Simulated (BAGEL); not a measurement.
# MRCI(6,5)/6-31G(d) (density fitting with qzvpp-jkfit, spherical functions) run of NH (imidogen)

What is the vertical electron affinity of NH (imidogen) at MRCI(6,5)/6-31G* (density fitting with qzvpp-jkfit, spherical functions)? 

Program for the calculation: BAGEL 1.2.2.

6 further runs of the same task are left out: 6 set aside as unsound or not needed.

**What is known from experiment.**

Q: What is the bond length?
A: The isotope-independent Born–Oppenheimer equilibrium distance is 103.606721 ± 0.000013 pm, derived from a Dunham analysis of rotational and ro-vibrational data for NH, ¹⁵NH, ND and ¹⁵ND [1].

Q: What are the rotational constants of ¹⁵ND?
A: Millimetre and submillimetre-wave spectroscopy of a discharge in ¹⁵N₂, D₂ and argon, in a cell cooled by liquid nitrogen, gives B₀ = 261083.4809 ± 0.0096 MHz and B₁ = 253597.797 ± 0.024 MHz, with 1σ statistical errors [1]. Zero-point motion places B₀ about 1.4 % below the equilibrium constant, as half the step from B₀ to B₁ shows.

Q: How large is the spin-spin splitting?
A: For ¹⁵ND in v = 0, the same spectra give the electron spin-spin parameter λ₀ = 27544.852 ± 0.022 MHz [1]; the zero-field splitting D is 2λ.

Q: What are the hyperfine constants?
A: In v = 0 of ¹⁵ND, the Fermi contact constants b_F are −26.519 ± 0.020 MHz for ¹⁵N and −10.062 ± 0.021 MHz for D, and the dipolar constants c are 95.154 ± 0.056 MHz and 14.236 ± 0.078 MHz [1]. The deuterium quadrupole coupling eQq is 0.271 ± 0.093 MHz [1], so its 1σ error is about a third of the value.

Q: Where does NH emit?
A: A peak at 336.0 nm in the optical emission of an Ar/H₂/N₂ hollow cathode discharge is attributed, with reference to earlier work, to the A ³Π–X ³Σ⁻ band [2]. It is the position of an emission band, not a vertical excitation energy.

Sources

[1] "The rotational spectrum of $^{15}$ND. Isotopic-independent Dunham-type analysis of the imidogen radical" (2018, arXiv:1811.02370)
[2] "Generation of Ammonia in a Pulsed Hollow Cathode Discharge Operated in an Ar/H2/N2 Gas Mixture Detected by Fourier Transform Infrared" (2024, doi:10.1021/acssuschemeng.4c08054)

This is context; the session makes no direct comparison.

### Step 1. Starting point

NH has 2 atoms, charge 0, and is taken as a triplet. As SMILES, `[NH]`. Geometry: the measured bond length.

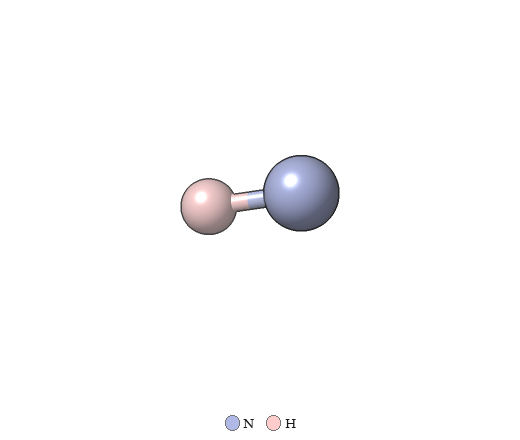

The structure, seen from a chosen angle (nitrogen light blue, hydrogen pink).

### Step 2. The energy at MRCI(6,5)/6-31G(d) (density fitting with qzvpp-jkfit, spherical functions)

calc.json

```json
{ "bagel" : [

{
  "title" : "molecule",
  "basis" : "6-31gs.json",
  "df_basis" : "qzvpp-jkfit",
  "angstrom" : true,
  "geometry" : [
    { "atom" : "N", "xyz" : [    0.000000,    0.000000,    0.000000 ] },
    { "atom" : "H", "xyz" : [    0.000000,    0.000000,    1.036210 ] }
  ]
},
{ "title" : "hf" },
{ "title" : "casscf", "nstate" : 1, "nact" : 5, "nclosed" : 1, "charge" : 0, "nspin" : 2, "maxiter" : 200, "natocc" : true },
{ "title" : "print", "file" : "orbitals.molden", "orbitals" : true },
{ "title" : "smith", "method" : "mrci", "ncore" : 1 }

]}
```

The basis set 6-31G* is read from a file made from the Basis Set Exchange's data (not shown).

Launch:

```sh
$ BAGEL_NUM_THREADS=1 BAGEL calc.json > calc.out
```

The program printed:

```text
* using 1 threads per process

  ===============================================================
  ===============================================================

  *** Geometry ***

  { "atom" : "N", "xyz" : [      0.000000,      0.000000,      0.000000 ] },
  { "atom" : "H", "xyz" : [      0.000000,      0.000000,      1.958153 ] },

  Number of auxiliary basis functions:       95

  Since a DF basis is specified, we compute 2- and 3-index integrals:
    o Being stored without compression. Storage requirement is 0.000 GB

  Number of basis functions:       16
  Number of electrons      :        8

    * METHOD: MOLECULE                             0.01

  *** RHF ***

  === Nuclear Repulsion ===
     3.5747970727

      * DIIS with orbital gradients will be used.

  === RHF iteration (6-31gs.json) ===
      0        -54.83369350          0.02516667           0.00
      1        -54.84786838          0.00499622           0.00
      2        -54.84883763          0.00146539           0.00
      3        -54.84890922          0.00015435           0.00
      4        -54.84891081          0.00002274           0.00
      5        -54.84891085          0.00000259           0.00
      6        -54.84891085          0.00000027           0.00
      7        -54.84891085          0.00000002           0.00
      8        -54.84891085          0.00000001           0.00
    * SCF iteration converged.

    * Permanent dipole moment:
           (   -0.000000,    -0.000000,    -0.705992) a.u.

    * METHOD: HF                                   0.02

  ---------------------------
      CASSCF calculation
  ---------------------------

    * nstate   :      1
    * nclosed  :      1
    * nact     :      5
    * nvirt    :     10
  === CASSCF iteration (6-31gs.json) ===

    * Using the second-order algorithm

      0  0       -54.92850548     4.56e-02      0.00

      1  0       -54.97108283     9.96e-03      0.00

      2  0       -54.97788443     6.35e-04      0.00

      3  0       -54.97789403     6.29e-05      0.00

      4  0       -54.97789434     1.19e-05      0.00

      5  0       -54.97789435     2.94e-06      0.00

      6  0       -54.97789436     8.58e-07      0.00

      7  0       -54.97789436     2.76e-07      0.00

      8  0       -54.97789436     9.25e-08      0.00

      9  0       -54.97789436     3.13e-08      0.00

     10  0       -54.97789436     1.06e-08      0.00

     11  0       -54.97789436     3.55e-09      0.00

    * Second-order optimization converged. *

     guess   0:   closed 11...                open ..11.

  === FCI iteration ===

      0  0       -54.95112269     2.99e-02      0.00
      1  0       -54.97700892     5.42e-03      0.00
      2  0       -54.97784664     1.08e-03      0.00
      3  0       -54.97789199     2.31e-04      0.00
      4  0       -54.97789433     3.27e-05      0.00
      5  0       -54.97789436     3.16e-06      0.00
      6  0       -54.97789436     8.14e-07      0.00
      7  0       -54.97789436     2.91e-08      0.00
      8  0 *     -54.97789436     2.42e-15      0.00

     * ci vector, state   0, <S^2> = 2.0000
       22aa.     0.9914720377
       2.aa2    -0.1031564320

    * METHOD: CASSCF                               0.04

    * METHOD: PRINT                                0.00

  === SMITH program ===

    * freezing 1 orbital
    * XMS rotation is only appropriate for CASPT2, and will not be used with mrci

    * Approximate memory requirement for SMITH calulation per MPI process:
      o Storage requirement for T-amplitude, lambda, and residual is 0.00 GB
      o Storage requirement for MO integrals is 0.00 GB
    * Calculating and saving rdm4

    * Zeroth order energy : state  0       -3.4732440929

      ---- iteration ----

        0   0   -55.07329556     0.01671308      0.19
        1   0   -55.07487865     0.00298059      0.20
        2   0   -55.07493352     0.00060186      0.20
        3   0   -55.07493642     0.00013409      0.20
        4   0   -55.07493655     0.00003326      0.20
        5   0   -55.07493656     0.00000669      0.20
        6   0   -55.07493656     0.00000179      0.20
        7   0   -55.07493656     0.00000037      0.20

      -------------------

        0   0   -55.07808211     0.00000000      0.00

    * METHOD: SMITH                                1.59

  ===============================================================
```

It took 1.8 s on 1 thread of Arm Neoverse V2, shared host.

### Step 3. The doublet anion at the same level

input.json

```json
{ "bagel" : [

{
  "title" : "molecule",
  "basis" : "6-31gs.json",
  "df_basis" : "qzvpp-jkfit",
  "angstrom" : "true",
  "geometry" : [
    { "atom" : "N", "xyz" : [       0.000000,       0.000000,       0.000000 ] },
    { "atom" : "H", "xyz" : [       0.000000,       0.000000,       1.036210 ] }
  ]
},

{
  "title" : "hf"
},

{
  "title" : "casscf",
  "nstate" : 1,
  "nact" : 5,
  "nclosed" : 1,
  "charge" : -1,
  "nspin" : 1,
  "maxiter" : 200,
  "natocc" : "true"
},

{
  "title" : "print",
  "file" : "orbitals.molden",
  "orbitals" : "true"
},

{
  "title" : "smith",
  "method" : "mrci",
  "ncore" : 1
}

]}
```

The basis set 6-31G* is read from a file made from the Basis Set Exchange's data (not shown).

Launch:

```sh
$ BAGEL_NUM_THREADS=1 BAGEL input.json > input.out
```

The program printed:

```text
* using 1 threads per process

  ===============================================================
  ===============================================================

  *** Geometry ***

  { "atom" : "N", "xyz" : [      0.000000,      0.000000,      0.000000 ] },
  { "atom" : "H", "xyz" : [      0.000000,      0.000000,      1.958153 ] },

  Number of auxiliary basis functions:       95

  Since a DF basis is specified, we compute 2- and 3-index integrals:
    o Being stored without compression. Storage requirement is 0.000 GB

  Number of basis functions:       16
  Number of electrons      :        8

    * METHOD: MOLECULE                             0.01

  *** RHF ***

  === Nuclear Repulsion ===
     3.5747970727

      * DIIS with orbital gradients will be used.

  === RHF iteration (6-31gs.json) ===
      0        -54.83369350          0.02516667           0.00
      1        -54.84786838          0.00499622           0.00
      2        -54.84883763          0.00146539           0.00
      3        -54.84890922          0.00015435           0.00
      4        -54.84891081          0.00002274           0.00
      5        -54.84891085          0.00000259           0.00
      6        -54.84891085          0.00000027           0.00
      7        -54.84891085          0.00000002           0.00
      8        -54.84891085          0.00000001           0.00
    * SCF iteration converged.

    * Permanent dipole moment:
           (   -0.000000,    -0.000000,    -0.705992) a.u.

    * METHOD: HF                                   0.02

  ---------------------------
      CASSCF calculation
  ---------------------------

    * nstate   :      1
    * nclosed  :      1
    * nact     :      5
    * nvirt    :     10
  === CASSCF iteration (6-31gs.json) ===

    * Using the second-order algorithm

      0  0       -54.84825910     4.77e-02      0.00

      1  0       -54.87732258     5.07e-03      0.00

      2  0       -54.87839341     1.87e-03      0.00

      3  0       -54.87845385     7.00e-04      0.00

      4  0       -54.87846049     2.56e-04      0.00

      5  0       -54.87846132     9.32e-05      0.00

      6  0       -54.87846143     3.41e-05      0.00

      7  0       -54.87846144     1.26e-05      0.00

      8  0       -54.87846145     4.72e-06      0.00

      9  0       -54.87846145     1.80e-06      0.00

     10  0       -54.87846145     6.91e-07      0.00

     11  0       -54.87846145     2.69e-07      0.00

     12  0       -54.87846145     1.06e-07      0.00

     13  0       -54.87846145     4.21e-08      0.00

     14  0       -54.87846145     1.68e-08      0.00

     15  0       -54.87846145     6.86e-09      0.00

    * Second-order optimization converged. *

     guess   0:   closed 111..                open ...1.

  === FCI iteration ===

      0  0       -54.85623957     2.69e-02      0.00
      1  0       -54.87795922     4.06e-03      0.00
      2  0       -54.87845135     4.58e-04      0.00
      3  0       -54.87846117     8.26e-05      0.00
      4  0       -54.87846144     1.80e-05      0.00
      5  0       -54.87846145     1.67e-06      0.00
      6  0       -54.87846145     2.56e-07      0.00
      7  0       -54.87846145     3.69e-08      0.00
      8  0       -54.87846145     3.89e-10      0.00
      9  0 *     -54.87846145     6.78e-15      0.00

     * ci vector, state   0, <S^2> = 0.7500
       222a.    -0.9928162072
       22.a2    -0.1078097208

    * METHOD: CASSCF                               0.06

    * METHOD: PRINT                                0.00

  === SMITH program ===

    * freezing 1 orbital
    * XMS rotation is only appropriate for CASPT2, and will not be used with mrci

    * Approximate memory requirement for SMITH calulation per MPI process:
      o Storage requirement for T-amplitude, lambda, and residual is 0.00 GB
      o Storage requirement for MO integrals is 0.00 GB
    * Calculating and saving rdm4

    * Zeroth order energy : state  0       -1.1973429009

      ---- iteration ----

        0   0   -55.00255504     0.02534586      0.20
        1   0   -55.00516104     0.00573554      0.20
        2   0   -55.00530581     0.00117613      0.20
        3   0   -55.00531278     0.00027819      0.20
        4   0   -55.00531312     0.00006430      0.20
        5   0   -55.00531314     0.00001496      0.20
        6   0   -55.00531314     0.00000387      0.20
        7   0   -55.00531314     0.00000106      0.20
        8   0   -55.00531314     0.00000026      0.20

      -------------------

        0   0   -55.01056296     0.00000000      0.00

    * METHOD: SMITH                                1.85

  ===============================================================
```

It took 2.1 s on 1 thread of Arm Neoverse V2, shared host.

### Step 4. Outcome

At MRCI(6,5)/6-31G* (density fitting with qzvpp-jkfit, spherical functions), 1 core orbital frozen:

| quantity | value |
| --- | --- |
| triplet NH: total energy | -55.07494 Eh |
| doublet anion: total energy | -55.00531 Eh |
| vertical electron affinity (to the doublet anion) | -1.895 eV |

**Reading.** The anion lies 1.89 eV (183 kJ/mol) above the neutral: the electron isn't bound at this level, and such a value depends on the basis. Without diffuse functions anions come out too high. With the Davidson correction the energy (triplet NH) is -55.07808 Eh. With the Davidson correction the energy (doublet anion) is -55.01056 Eh.
